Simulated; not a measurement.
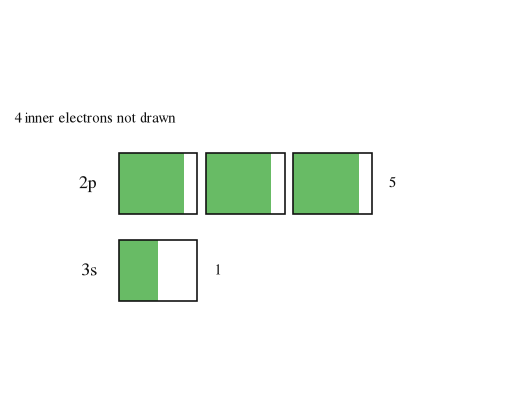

Figure 1. The outer shells as the input fills them: a box for each of the 2l + 1 orbitals, shaded by the share of the shell that is filled, with the electron count at the right.

**Atomic calculation for Sc¹¹⁺**

The Sc¹¹⁺ ion in the configuration [He] 2s2 2p5 3s1 (high spin). Computed at this level: scalar-relativistic Kohn-Sham, PBEsol, spin-polarised, spherical densities, finite nucleus (the in-house radial solver).

**Input**
```
Z 21
configuration [He] 2s2 2p5 3s1
relativity scalar-relativistic
functional pbe_sol,pbe_sol
spin polarised
nucleus finite rms 3.5459 fm
c 137.035999084
```

Energies in input and log are in hartree, lengths in bohr (the nuclear radius in fm).

Hardware: 1 CPU thread, shared host.

**Log**
```
1s      1   1.0000        -173.94978353
2s      1   1.0000         -28.39082239
2p      1   3.0000         -25.49502654
3s      1   1.0000         -10.09270899
1s      2   1.0000        -173.80611781
2s      2   1.0000         -28.16090437
2p      2   2.0000         -25.23237321
3s      2   0.0000          -9.83073564
Etot -701.6798274557027
Ekin 707.6401634948924
Encl -1549.286943928254
Eh 169.2336090839518
Exc -29.26665610629293
err 8.439237134429388e-11
it 15
```

**Orbitals**

```
orbital  occupation  energy (eV)  ⟨r⟩ (bohr)  outer maximum (bohr)
  1s up           1      −4733.4     0.07303                0.0478
1s down           1      −4729.5     0.07299                0.0478
  2s up           1     −772.554      0.3333                 0.279
2s down           1     −766.297      0.3338                 0.279
  2p up           3     −693.755      0.2947                 0.226
2p down           2     −686.608      0.2955                 0.227
  3s up           1     −274.637      0.8669                 0.809
3s down           0     −267.508      0.8658                 0.806
```

**Slater integrals of the outer shells (hartree)**

| integral | value |
| --- | --- |
| F0(3s,3s) | 1.0351 |
| F0(3s,2p) | 1.3573 |
| G1(3s,2p) | 0.1341 |
| F0(3s,2s) | 1.3328 |
| G0(3s,2s) | 0.1063 |
| F0(3s,1s) | 1.5338 |
| G0(3s,1s) | 0.0668 |
| F0(2p,2p) | 3.0969 |

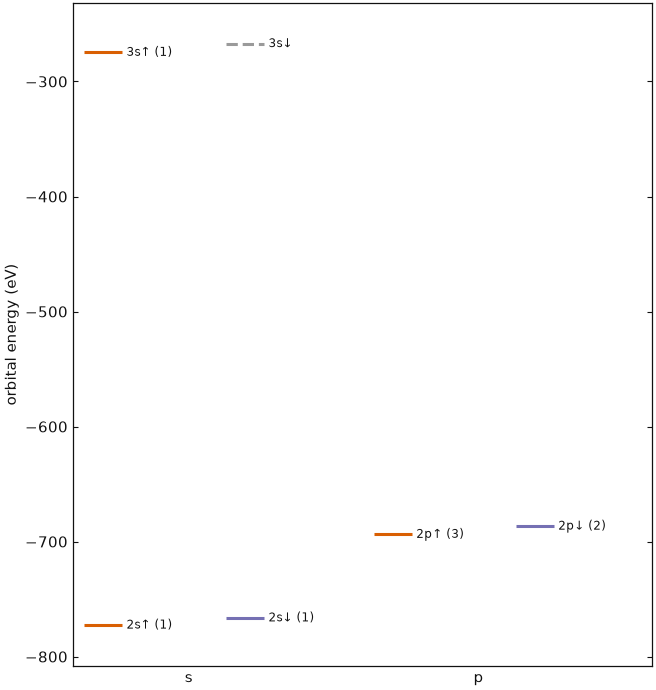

Figure 2. The outer levels are drawn (occupations in brackets, up spins at the left of each column and down spins at the right, empty levels dashed). The highest occupied level is 3s up at −274.6 eV. The highest 3 occupied levels, from the top down, are 3s up (−274.6 eV), 2p down (−686.6 eV), 2p up (−693.8 eV). The lowest empty level drawn is 3s down at −267.5 eV. The largest exchange splitting (down less up) among the shells drawn in both spins is that of 2p, 7.15 eV.

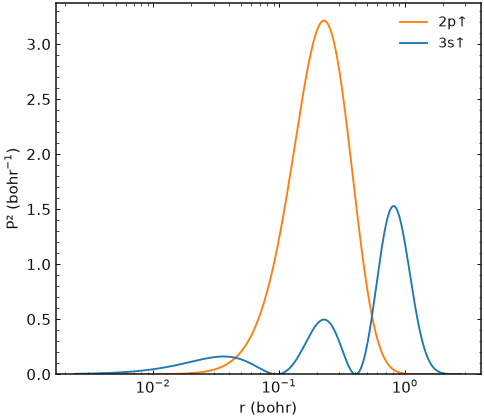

Figure 3. The radial probability densities P² of 2p up and 3s up. 2p up: outer maximum at 0.226 bohr, ⟨r⟩ = 0.295 bohr, 0 nodes, eigenvalue −693.8 eV; 3s up: outer maximum at 0.809 bohr, ⟨r⟩ = 0.867 bohr, 2 nodes, eigenvalue −274.6 eV.

**Key numbers**

| quantity | value |
| --- | --- |
| outcome | converged |
| total energy | −701.679827 hartree |
| kinetic energy | 707.640163 hartree |
| electron–nucleus energy | −1549.2869 hartree |
| Hartree energy | 169.233609 hartree |
| exchange–correlation energy | −29.266656 hartree |
| radius at density 0.001 e/bohr³ | 1.76 bohr |
| SCF iterations | 15 |

Time and hardware: the run behind this took 0.08 s on one thread (processor not recorded).
